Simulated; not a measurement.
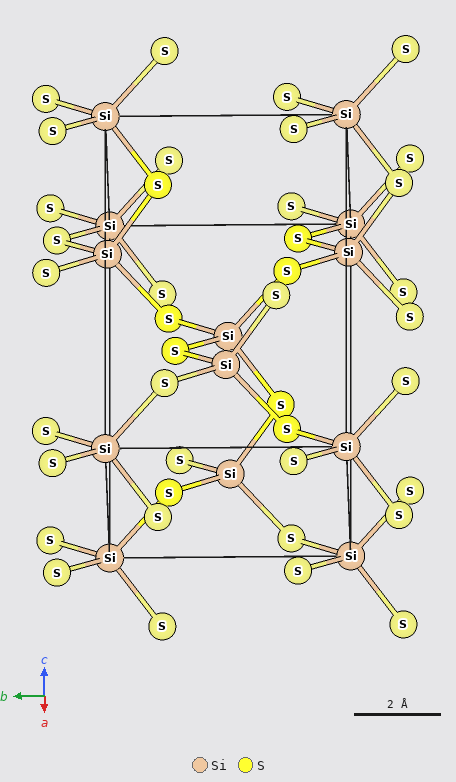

Fig. 1: The input geometry (ball-and-stick view of the cell 2 times as large as that of the calculation, set on its symmetry axes, seen at an oblique angle; neighbours outside the cell are drawn fainter).

# SiS$_{2}$: single-point calculation

System: SiS$_{2}$ (6 atoms in the cell).
Method: DFT PBE, scalar-relativistic, plane waves, PAW, no spin polarisation.

The structure derives from an entry of the Crystallography Open Database. It belongs to a series of runs on one base structure; here: formal polarisation by the Berry phase.

The program's output
```
Engine: dft, x86_64-unknown-linux-gnu
Pseudopotentials: kind: paw
Pseudopotential: Si, paw, valence charge 4, recommended cutoff 420 eV (normal), Si.paw
Pseudopotential: S, paw, valence charge 6, recommended cutoff 420 eV (normal), S.paw
Functional definition: PBE
  parameter kappa = 0.804
  parameter beta = 0.06672455060314922
  exchange = pbe_x(kappa = kappa, mu = beta*pi^2/3)
  correlation = pbe_c(beta = beta)
Crystal: 6 atoms, lattice volume = 139.093 Å³
Basis set: ecut = 420 eV, 2735 PW (Γ), exchange–correlation on 80×80×80 points (8 copies of the dense FFT grid, shifted against one another)
Bands: 22, of which v1, the nominal top of the filled ones, is band 16 counted from 1 (15 counted from 0)
Symmetry: 8 space group operations
Space group: I-42d (ITA 122), of the structure as read, at distance tolerance 5.2e-5 Å
k-points: 59 of 512 (time reversal used)
Non-local potential: Si, projectors of the file, l = 0: 2, l = 1: 2, l = 2: 2
Non-local potential: S, projectors of the file, l = 0: 2, l = 1: 2, l = 2: 2
PAW form: soft (Blöchl's): semilocal exchange-correlation on the pseudo side does not see the compensation charge
PAW one-centre angular grid: Si, 110 points (default); XC on 64 Gauss nodes
PAW one-centre angular grid: S, 110 points (default); XC on 64 Gauss nodes
Initial density: superposition of atomic densities (neutral atoms: chi_scale 0, normalization atom), corrected by the library's trained network
Initial wavefunctions: pseudopotential atomic-orbital guess
Functional: x = pbe(κ = 0.804, μ = 0.2195149727645171), c = pbe(β = 0.06672455060314922)
SCF iter   1: F=—  HF=-4883.645639 eV  |F-HF|=—  |Δ(HF+E_count)|=         —  Δρ=1.14e-3  dr2=1.01e-3  ethr=1.77e-3  ⟨swp⟩=5.4  Hψ=6641  notcnv=0  defer=231
preconditioner: auto → Resta (q_TF=auto, 2.136 Å⁻¹)  ε∞=4.2  [insulator: Δε(μ)=3.287 eV  Ē_g=9.904 eV  n_scr=22 (ndim 8)  ℏωp=17.8 eV  f_vac=0.001  ε∞_Penn≈4.2]
SCF iter   2: F=—  HF=-4883.644070 eV  |F-HF|=—  |Δ(HF+E_count)|=   1.57e-3  Δρ=6.58e-4  dr2=3.29e-4  ethr=3.17e-6  ⟨swp⟩=2.0  Hψ=2658  notcnv=0  defer=236
SCF iter   3: F=—  HF=-4883.644661 eV  |F-HF|=—  |Δ(HF+E_count)|=   5.91e-4  Δρ=1.63e-4  dr2=5.20e-5  ethr=1.03e-6  ⟨swp⟩=2.0  Hψ=2234  notcnv=0  defer=236
SCF iter   4: F=—  HF=-4883.644659 eV  |F-HF|=—  |Δ(HF+E_count)|=   2.35e-6  Δρ=6.89e-5  dr2=8.43e-6  ethr=1.62e-7  ⟨swp⟩=2.9  Hψ=2056  notcnv=0  defer=145
SCF iter   5: F=—  HF=-4883.644663 eV  |F-HF|=—  |Δ(HF+E_count)|=   3.41e-6  Δρ=1.52e-5  dr2=4.33e-7  ethr=2.63e-8  ⟨swp⟩=2.1  Hψ=1764  notcnv=0  defer=111
SCF iter   6: F=—  HF=-4883.644658 eV  |F-HF|=—  |Δ(HF+E_count)|=   4.05e-6  Δρ=3.91e-6  dr2=2.78e-8  ethr=1.35e-9  ⟨swp⟩=2.1  Hψ=1937  notcnv=0  defer=97
SCF iter   7: F=—  HF=-4883.644658 eV  |F-HF|=—  |Δ(HF+E_count)|=   1.09e-8  Δρ=9.26e-7  dr2=1.26e-9  ethr=8.68e-11  ⟨swp⟩=2.2  Hψ=1885  notcnv=0  defer=97
SCF iter   8: F=—  HF=-4883.644658 eV  |F-HF|=—  |Δ(HF+E_count)|=  6.54e-10  Δρ=1.90e-7  dr2=5.25e-11  ethr=3.95e-12  ⟨swp⟩=2.1  Hψ=1945  notcnv=0  defer=97
SCF iter   9: F=-4883.644658 eV  HF=-4883.644658 eV  |F-HF|=1.82e-12  |Δ(HF+E_count)|=  2.27e-11  Δρ=1.61e-8  dr2=3.77e-13  ethr=1.00e-12  ⟨swp⟩=13.2  Hψ=8947  notcnv=0
SCF 1 converged in 9 iterations: F = -4883.644658 eV  dr2 = 3.77e-13
  greatest PAW one-centre occupation: 0.864 electrons in one spin orbital (limit 2), on the S atom at site 5 (counted from 0), in its partial waves of l = 0
NSCF: frozen V_eff on 62 k-points
SCF converged after 9 iterations
Free energy (F): -4883.644658 eV
Harris-Foulkes:  -4883.644658 eV  (|F-HF|=1.82e-12)
Internal energy: -4883.644658 eV  (E = F + TS)
E sigma→0 (E₀):  -4883.644658 eV
Fermi energy:    3.138259 eV
--- Per-component energies (eV) ---
  E_band       = -64.023929
  E_kinetic    = 510.534270
  E_local      = -735.167528  (includes V_loc(G=0)·N_el)
  E_nonlocal   = 163.565453
  E_hartree    = 232.574433
  E_xc         = -498.940394
  E_vxc        = -443.304297  (∫ρ·V_xc dr)
  E_paw        = -3426.669084  (= ΣΔE_a)
  E_vpaw       = -24.800710  (= ΣTr[D̂ρ^β])
  E_aug_tail   = 0.000018  (compensation charges beyond the density's cutoff)
  E_ewald      = -1129.541827
  E_smearing   = -0.000000  (= −TS)
  E_closure    = -0.000000  (closes the sum)
  Σ components = -4883.644658   (vs F -4883.644658, Δ=0.00e0)
--- Forces (eV/Å), atoms counted from 1 ---
  atom   1  Si    -0.00000000     0.00000000     0.00000000
  atom   2  Si    -0.00000000     0.00000000     0.00000000
  atom   3  S      0.00192681    -0.00000000     0.00000000
  atom   4  S     -0.00000000    -0.00192681    -0.00000000
  atom   5  S     -0.00192681     0.00000000     0.00000000
  atom   6  S     -0.00000000     0.00192681    -0.00000000
  max |Σ_I F_I| component: 1.36e-16 eV/Å
--- Stress (GPa, compression-positive) ---
        0.038788       0.000000       0.000000
        0.000000       0.038788      -0.000000
        0.000000      -0.000000       0.000315
  P = ⅓ Tr σ = 0.0260 GPa (0.260 kbar)
--- Band table (eV; the first three rows and the last of 59) ---
  k-point 0: bands = ["-10.8513", "-8.6088", "-8.6088", "-8.1413", "-5.1637", "-1.6019", "-1.6019", "-0.8296", "-0.7392", "0.0742", "1.6022", "1.8942", "1.8942", "2.6467", "2.6467", "2.9936", "6.4385", "7.1356", "7.5887", "8.6690", "8.6690", "9.3590"]
  k-point 1: bands = ["-10.7790", "-8.7311", "-8.6255", "-8.1853", "-5.0252", "-1.9617", "-1.5086", "-0.6665", "-0.4176", "0.0235", "1.6982", "1.9092", "1.9306", "2.4046", "2.5952", "2.8621", "6.6179", "7.3479", "7.7273", "8.5299", "8.7177", "9.4659"]
  k-point 2: bands = ["-10.5699", "-9.0349", "-8.6570", "-8.3123", "-4.6619", "-2.5096", "-1.2366", "-0.5019", "-0.1022", "0.2160", "1.4502", "1.8402", "2.1392", "2.4996", "2.5299", "2.5653", "6.8992", "7.3468", "7.8987", "8.3938", "8.9435", "9.2090"]
  k-point 58: bands = ["-9.8165", "-9.8165", "-8.7033", "-8.7033", "-3.3240", "-3.3240", "-0.8100", "-0.8100", "1.0862", "1.0862", "1.2856", "1.2856", "1.3475", "1.3475", "3.0198", "3.0198", "6.6454", "6.6454", "6.8779", "6.8779", "9.0111", "9.0111"]
--- Formal polarisation (Berry phase): one branch of a lattice of values; only differences between neighbouring runs are physical ---
  axis  mesh            electronic          ionic      p = total  spread (rad)  least overlap  resolved gap  δp at fixed H ≤   (phases in cycles; p mod 2; gap in eV; gap and δp judge the states as solved, not the mesh's step, its correction or the SCF's stop)
  b1    8×8×8           0.00000000    15.00000000    15.00000000      0.057211         0.9574        3.2825           4.8e-6
  b2    8×8×8           0.00000000    13.00000000    13.00000000      0.057211         0.9574        3.2825           4.8e-6
  b3    8×8×8           0.00000000    14.00000000    14.00000000      0.000000         0.9500        3.2825           5.8e-6
  quantum along a1:   0.08503839 e/Å² =   136.246514 µC/cm²
  quantum along a2:   0.08503839 e/Å² =   136.246514 µC/cm²
  quantum along a3:   0.08503839 e/Å² =   136.246514 µC/cm²
  P = (  0.24355545,   0.32474060,   0.43916356) e/Å² = (  390.218846,   520.291795,   703.617586) µC/cm²  (mod the quanta)
```

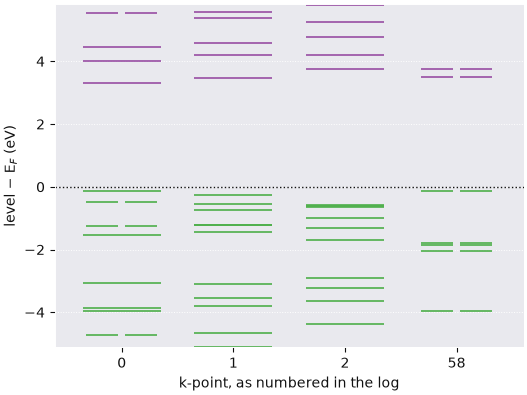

Fig. 2: Kohn–Sham levels near the Fermi level (dotted) at the few k-points that the log prints; levels within 0.02 eV of each other stand side by side. Among these points the highest filled and lowest empty levels are 3.42 eV apart; the gap on the full mesh, 3.28 eV, has an edge at a point that isn't printed.

This output came from the following input.

Input
```yaml
crystal:
  lattice:
    - [-2.8230649897, 2.8230649897, 4.3631739895]
    - [2.8230649897, -2.8230649897, 4.3631739895]
    - [2.8230649897, 2.8230649897, -4.3631739895]
  atoms:
    - { symbol: Si, position: [0.0, 0.0, 0.0] }
    - { symbol: Si, position: [0.75, 0.25, 0.5] }
    - { symbol: S, position: [0.375, 0.3389299598, 0.4639299598] }
    - { symbol: S, position: [0.6610700402, 0.125, 0.0360700402] }
    - { symbol: S, position: [0.875, 0.9110700402, 0.5360700402] }
    - { symbol: S, position: [0.0889299598, 0.625, 0.9639299598] }
basis:
  ecutwfc: 420
  ecutrho_ratio: 4
kpoints:
  mp_grid: { grid: [8, 8, 8] }
hamiltonian:
  xc: pbe
scf:
  occupations: { method: fixed }
  convergence: { dr2_threshold: 1.0e-11 }
output:
  forces: true
  stress: true
  eigenvalues: true
  polarization: {}
```

Launch command:
```bash
dft run input.yaml --threads 8 --pin off --max-ram 15360MiB --backend cpu --events-out ev --progress --plain --runs-dir out
```

Summary

- outcome: converged
- space group (tolerance 0.01 Å): I-42d (122)
- electrons treated: 32
- free energy: −4883.6447 eV
- Fermi energy: 3.138 eV
- gap on the k-point mesh: 3.28 eV
- pressure: 0.03 GPa
- largest force (length of the vector): 0.002 eV/Å
- hardware: 8 threads of AMD EPYC (Zen 5), 32 GiB of memory available, shared host
- wall time: 2.5 s (CPU time 17 s)
- peak memory: 0.92 GiB
